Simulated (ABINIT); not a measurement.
# Band structure of CsSnI₃

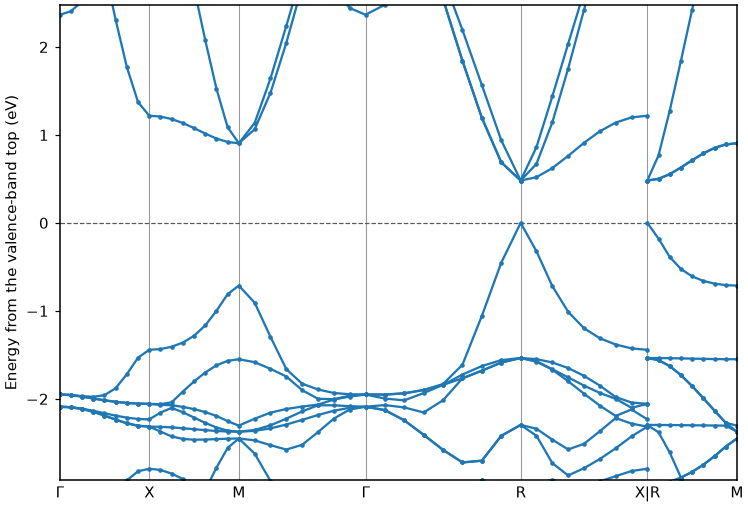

CsSnI₃ in the cubic space group Pm3̄m, with a = 6.286 Å. The bands below were taken from a PBE calculation by ABINIT (a plane-wave cutoff of 1034 eV). Dots are the computed points. Zero is the top of the valence band.

Both band edges lie at R on this path. The gap is 0.48 eV and direct on this path, to within 0.01 eV. Spin–orbit coupling is left out; with I and Sn in the crystal it would split and shift some of these bands, gaps included. The run says nothing on whether this crystal structure is the stable one.

| point | highest filled (eV) | lowest empty (eV) | difference (eV) |
| --- | --- | --- | --- |
| Γ | −1.95 | 2.37 | 4.32 |
| X | −1.44 | 1.22 | 2.66 |
| M | −0.71 | 0.91 | 1.62 |
| R | 0.00 | 0.48 | 0.48 |

Measured cost of this study's runs, whether or not they are used above (ABINIT, PBE, CsSnI3, 5 atoms, cutoff 38 Ha), all on 8 MPI ranks of AMD EPYC 7R43 (Zen 3), shared host:

| run | k-mesh | wall time |
| --- | --- | --- |
| SCF | 4×4×4 | 7.5 min |
| bands | – | 9.9 min |

Each time is that of one step. Some steps read the files of earlier runs, which need not all be listed here.
